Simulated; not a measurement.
# Charge state 0 of H_i (bond centre, by F) in LiF (Fm-3m), part 2 of 2

Aim: the structure, spin and electronic states of H_i (bond centre, by F) in LiF (Fm-3m) with charge 0. The model is a cell of 54 host atoms with 1 H put in.

Plane-wave PAW DFT, PBEsol; relaxation and single points of a defect supercell.

So far: The starting structure; Geometry, PBEsol.

### Step 2. Geometry, PBEsol (continued)

Level of this step: plane-wave PAW DFT, PBEsol; relaxation of all atoms of a defect supercell; PAW set soft_1.

Relaxation path:

```csv
step,energy less that of the first step (eV),largest force component (eV/Å)
1,0.0000,15.5562
2,-2.9230,8.1874
3,-4.6679,2.6660
4,-5.1472,0.1615
5,-5.2234,0.2572
6,-5.3134,0.2964
7,-5.4051,0.2385
8,-5.4774,0.1823
9,-5.5298,0.0923
10,-5.5449,0.0124
11,-5.5449,0.0123
12,-5.4274,0.4803
13,-5.5451,0.0148
```

Relaxation step 12 was tried and not accepted.

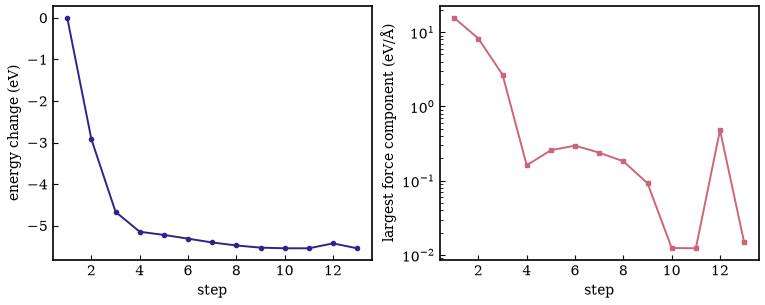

Energy and largest force along the relaxation.

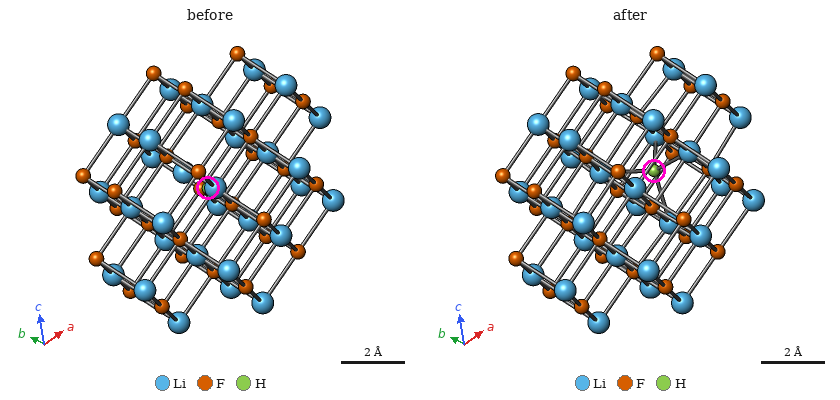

Before and after: the atoms that start within 5 Å of the centre. H55, which moves most, is ringed if it is among them. H lies hidden behind other atoms in this view.

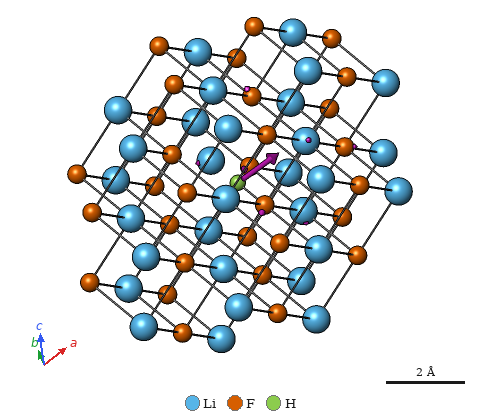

Displacements in the relaxation from the typed sites near the centre, scaled, the mean shift taken out; the longest in the cell stands for 1.39 Å.

The atoms that moved most (Å, from the sites as typed, ahead of the random displacement, the mean shift of all atoms taken out):

```csv
atom,dx,dy,dz,length
H55,-0.001,0.985,0.986,1.393
F28,-0.097,-0.115,-0.115,0.190
F30,0.095,0.076,-0.111,0.165
F34,0.094,-0.111,0.077,0.164
F46,-0.093,0.077,0.077,0.144
Li35,0.058,-0.077,-0.078,0.124
Li51,-0.059,-0.078,0.042,0.106
Li47,-0.059,0.041,-0.078,0.106
```

The largest force component ends at 0.0148 eV/Å, within the tolerance of 0.02 eV/Å. The energy fell by 5.55 eV, counted from the randomly displaced start.

Neighbours of H55 at the end:

```csv
atom,distance (Å)
Li53,1.836
Li51,1.837
Li47,1.838
Li35,1.840
F46,1.896
F34,1.898
F30,1.899
F28,1.904
```

### Step 3. Levels and charges at this geometry

Defect states can disperse in a cell of this size, so the energy is taken again at a 2×2×2 shifted mesh, on the relaxed structure. This run also reports how far each state near the gap is spread, and the spin density at the nuclei.

The sampling is now a 2×2×2 shifted mesh.

Input file q0_M1.point/input.yaml:

```yaml
crystal:
  checkpoint: "../q0_M1.relax.run"
  host: checkpoint
basis:
  ecutwfc: 420
  xc_grid: 2
hamiltonian:
  xc: pbesol
  pseudopotentials: { kind: paw, paw: { folder: soft_1 }, xc_functional: pbe }
kpoints:
  mp_grid: { grid: [2, 2, 2], shift: [0.5, 0.5, 0.5] }
magnetization:
  spin_polarized: true
  initial_magnetization: 1
  spin_locking: { lock_magnetization: hard }
scf:
  occupations: { method: fermi_dirac, width: 0.01 }
  max_iter: 80
output:
  forces: true
  eigenvalues: true
  charged_corrections:
    epsilon: 2.09
    static_epsilon: 9.46
    defect_position: [0.416667, 0.583333, 0.583333]
  eigenstates: { localisation: true }
  populations: true
  efg: {}
checkpoint:
  read: "../q0_M1.relax.run"
  write: "../q0_M1.point.run"
  compress: false
  write_wavefunctions: false
  write_every: 100000
```

Run with:

```
> dft run input.yaml --threads 4 --pin off --max-ram 7536MiB --backend cpu --events-out ev --progress --plain --runs-dir out
```

Numbers of over 12 decimals in the logs are rounded to 6 here.

Log:

```text
[...]
crystal.checkpoint: the structure is that of <dir>, a `relax` run, at its step 13: its result, under pbesol at a charge of 0 e; 55 atoms read, 0 with a starting moment; crystal.structure_sha256 for this input is
[...]
Crystal: 55 atoms, lattice volume = 434.138 Å³
Basis set: ecut = 420 eV, 8441 PW (Γ), exchange–correlation on 120×120×120 points (8 copies of the dense FFT grid, shifted against one another)
Bands: 191, of which v1, the nominal top of the filled ones, is band 136 counted from 1 (135 counted from 0)
Symmetry: 1 space group operations
[...]
k-points: 4 of 8 (time reversal used)
[...]
Stability of the state it starts from, as read at its close in the collinear treatment: not read negative (Ritz values of 1 − χ₀K, real part plus size of imaginary part, from 0.94 to 1.0, by its mixing steps under no symmetry); [...]
Starting moments: Σ|m| = 1 μB on 55 of 55 sites; this step starts from the density that it was given
[...]
iter 1 solved again at ethr=9.13e-7 eV; its pass at ethr=3.10e-3 eV (dr2=2.47e-3 eV) is discarded
[...]
SCF iter   6: F=-27189.135707 eV  HF=-27189.135707 eV  |F-HF|=1.91e-8  |Δ(HF+E_count)|=   4.73e-8  Δρ=1.95e-6 (↑1.95e-6 ↓1.75e-6)  dr2=3.36e-8  dr2_m=5.84e-10  M=1.000 μB ∫|m|=1.042 μB  ethr=3.69e-11  ⟨swp⟩=1.1  Hψ=3612  notcnv=0
SCF 1 converged in 6 iterations: F = -27189.135707 eV  dr2 = 3.36e-8
[...]
SCF converged after 6 iterations
[...]
Magnetization: 1.0000 μB (136.0000 up, 135.0000 down)
Absolute magnetization: 1.0418 μB (∫|ρ↑−ρ↓|, with the PAW one-centre terms)
[...]
Per-site moments (μB) at R_I (Å): [(-2.366088473996966e-6, 0.825122), (1.8291347172679996e-5, 0.822768), (-2.3572433321801047e-6, 0.824990), [... 52 left out ...]
Free energy (F): -27189.135707 eV
[...]
Internal energy: -27189.135707 eV  (E = F + TS)
E sigma→0 (E₀):  -27189.135707 eV
Fermi energy:    5.926259 (↑ 7.654837, ↓ 4.031130) eV
[...]
--- Forces (eV/Å), atoms counted from 1 ---
  atom   1  Li     0.00121229    -0.00093502    -0.00077158
  atom   2  F     -0.00048703     0.00211640     0.00292684
  [... 9 atoms left out ...]
  atom  12  F     -0.00006515    -0.00191920    -0.00218856
  [... 3 atoms left out ...]
  atom  16  F     -0.00048709    -0.00205022    -0.00162062
  [... 11 atoms left out ...]
  atom  28  F      0.00174176    -0.00478721    -0.00419652
  atom  29  Li     0.00236082     0.00094841     0.00667734
  [... 3 atoms left out ...]
  atom  33  Li     0.00311310     0.00605430     0.00036308
  atom  34  F      0.01979022    -0.02613937     0.01921227
  atom  35  Li    -0.01378863     0.00925609     0.00865255
  [... 11 atoms left out ...]
  atom  47  Li     0.00592533    -0.01381569     0.00890869
  [... 3 atoms left out ...]
  atom  51  Li     0.00556700     0.00937395    -0.01304453
  [... 3 atoms left out ...]
  atom  55  H     -0.00714493    -0.00871144    -0.01190529
  max |Σ_I F_I| component: 1.84e-5 eV/Å
--- PAW observables at the nuclei: V_zz in 10²¹ V/m², potentials from the cell's mean, atoms counted from 1 ---
  [... 22 lines on atoms farther from the defect left out ...]
  atom  12  F  V_zz =    +0.218809   η = 0.2627   by run symmetry: allowed
            electrostatic potential = -734.708619 V   contact ρ = 3114.868817 e/Å³   contact ρ_s (e/Å³): all electrons -0.001421, valence -0.001490
  [... 6 lines on atoms farther from the defect left out ...]
  atom  16  F  V_zz =    +0.217567   η = 0.2581   by run symmetry: allowed
[...]
atom  28  F  V_zz =    +0.421882   η = 0.0147   by run symmetry: allowed
[...]
atom  29  Li V_zz =    -0.037029   η = 0.1504   by run symmetry: allowed
[...]
atom  33  Li V_zz =    -0.037027   η = 0.1510   by run symmetry: allowed
[...]
atom  34  F  V_zz =    +0.446918   η = 0.0227   by run symmetry: allowed
[...]
atom  35  Li V_zz =    +0.002701   η = 0.1623   by run symmetry: allowed
[...]
atom  47  Li V_zz =    +0.002768   η = 0.1619   by run symmetry: allowed
[...]
atom  51  Li V_zz =    +0.002837   η = 0.0922   by run symmetry: allowed
[...]
atom  55  H  V_zz =    -0.003935   η = 0.4700   by run symmetry: allowed
[...]
--- Band table (eV; the first three rows and the last of 8) ---
[...]
[... further k-points left out ...]
--- Löwdin populations: 55 sites ---
  site symbol       q [e]    m [muB]
     0     Li      2.2202     0.0001
     1      F      7.7192    -0.0000
  [... 9 atoms left out ...]
    11      F      7.7191     0.0002
  [... 3 atoms left out ...]
    15      F      7.7191     0.0002
  [... 11 atoms left out ...]
    27      F      7.6910     0.0617
    28     Li      2.2212     0.0006
  [... 3 atoms left out ...]
    32     Li      2.2212     0.0006
    33      F      7.6906     0.0622
    34     Li      2.2242     0.0089
  [... 11 atoms left out ...]
    46     Li      2.2242     0.0090
  [... 3 atoms left out ...]
    50     Li      2.2241     0.0090
  [... 3 atoms left out ...]
    54      H      1.1095     0.6912
  spilling = 0.005918 (of n_electrons = 271.000000)
```

Elapsed: 57 s, on 4 threads of Arm Neoverse V1, shared host; peak memory 1.9 GiB.

Under PBEsol at a 2×2×2 shifted mesh the largest force component on this structure is 0.03 eV/Å.

States next to the filling edge at the first k-point, on the run's own zero (eigenstates.tsv). The participation number counts the atoms that a state is spread over, of 55; bands count from 0.

```csv
spin,band,energy (eV),occupation,participation,largest share on,share
down,129,0.876,1.00,24.4,F28,0.07
down,130,0.889,1.00,19.5,F20,0.08
down,131,0.928,1.00,25.2,F28,0.07
down,132,0.929,1.00,25.1,F28,0.07
down,133,1.056,1.00,15.9,F34,0.12
down,134,1.057,1.00,15.6,F46,0.14
down,135,6.997,0.00,3.4,H55,0.52
down,136,10.486,0.00,50.7,Li19,0.03
down,137,11.414,0.00,51.7,F28,0.03
down,138,11.748,0.00,47.5,F42,0.03
down,139,11.790,0.00,43.8,F34,0.04
up,130,0.873,1.00,20.9,F20,0.08
up,131,0.907,1.00,26.7,F26,0.07
up,132,0.907,1.00,26.5,F10,0.07
up,133,1.011,1.00,24.6,F20,0.08
up,134,1.012,1.00,24.3,F8,0.07
up,135,4.785,1.00,3.6,H55,0.49
up,136,10.454,0.00,51.3,Li19,0.03
up,137,11.394,0.00,51.8,F28,0.03
up,138,11.725,0.00,48.3,Li1,0.03
up,139,11.766,0.00,43.2,F34,0.04
up,140,11.767,0.00,43.2,F46,0.04
```

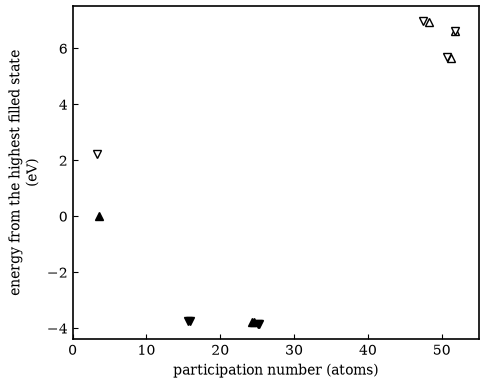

States next to the filling edge at the first k-point: energy against spread. Filled marks are occupied, open marks empty; triangles up and down are the spins.

Under PBEsol at the first k-point of a 2×2×2 shifted mesh, the highest filled state is spin up, spread over 4 of 55 atoms, and the lowest empty one, 2.21 eV above it, is spin down, spread over 3 of 55 atoms.

Valence electrons by atom (Löwdin), nearest atoms first, with the excess over far atoms of the same element, which can also hold differences between inequivalent host sites (the log counts sites from 0):

```csv
atom,distance from the centre (Å),electrons,excess
Li35,1.06,2.224,0.003
F28,1.11,7.691,-0.029
H55,1.40,1.110,-
F16,2.25,7.719,0.000
F12,2.26,7.719,0.000
Li33,2.27,2.221,0.000
Li29,2.27,2.221,0.000
Li51,2.31,2.224,0.003
```

The largest moments in the atoms' spheres: H55 0.52, F46 0.07, F34 0.07, F30 0.07, F28 0.07, Li51 0.01 μB.

Isotropic hyperfine couplings from the contact spin densities (Fermi contact term with core polarisation, no dipolar part), the largest:

```csv
atom,isotope,distance from the centre (Å),contact spin density (e/Å³),A (MHz)
H55,1H,1.40,1.97,1302.1
F46,19F,3.15,0.974,607.0
F34,19F,2.36,0.970,604.7
F30,19F,2.36,0.966,602.5
F28,19F,1.11,0.956,596.3
Li51,7Li,2.31,0.0513,13.2
Li47,7Li,2.31,0.0512,13.2
Li53,7Li,3.08,0.0507,13.1
Li35,7Li,1.06,0.0507,13.1
F4,19F,4.12,0.0176,11.0
```

From the caveats of place-levels on the PBEsol run of this state at a 2×2×2 shifted mesh, each cut to its opening words:

- charge 0 (1 μB): its alignment with the host at atomic sites is doubtful: the cell is too small to show whether the defect's potential has decayed: take a larger one

### Step 4. Summary of results

```json
{
  "charge": "0",
  "total moment": "1.00 μB, locked in the input",
  "energy gained in the first finished relaxation of this state as set up": "5.55 eV, from the start as set up",
  "largest displacement from the places given at the start": "1.39 Å",
  "neighbours of H55": "Li 1.84, Li 1.84, Li 1.84, Li 1.84, F 1.90, F 1.90, F 1.90, F 1.90 Å",
  "highest filled state at the first k-point": "spin up, spread over 4 of 55 atoms",
  "lowest empty state at the first k-point": "2.21 eV above it, spin down, spread over 3 of 55 atoms",
  "largest moment in an atom's sphere": "0.52 μB on H55",
  "largest contact hyperfine coupling": "1302 MHz (1H, H55)"
}
```

**Reading.** At charge 0 the cell relaxes by 5.55 eV from its start (a figure that depends in part on that start) in its first finished relaxation; after the last one (PBEsol) atoms stand up to 1.39 Å from the places given at the start; at the first k-point the highest filled state is spread over 4 of 55 atoms and the lowest empty one lies 2.21 eV above it. place-levels (PBEsol) holds charge 0 at 1 μB, and puts (+1/0) at 5.99 eV (no change of the lowest state) and (0/−1) at 5.42 eV (no change of the lowest state) above the valence top, with a gap of 9.06 eV. The energy fell by 5.545 eV from the randomly displaced start; against the sites as typed, H55 ends farthest off, by 1.39 Å, once the mean shift is taken out. H55 ends 1.40 Å from where it was put, so the defect's name tells the start alone. Limits: the images are only 8.5 Å apart; PBEsol makes the gap too small and tends to spread out bound carriers.

[Logs are printed without paths, hosts, clocks, repeated set-up lines and the standing remarks that a program may print on its own settings, such as how far it seeks lower states.]

[Hosts, paths, dates, database ids (printed as entryN), source tags and the programs' standing remarks are cut or masked in the printed files.]

[A defect's name tells the site on which it was built; relaxed atoms can leave that site.]

[For some hosts the program warned that the k-mesh of the response run may be too coarse for force constants and the static dielectric constant; such warnings are not shown here.]
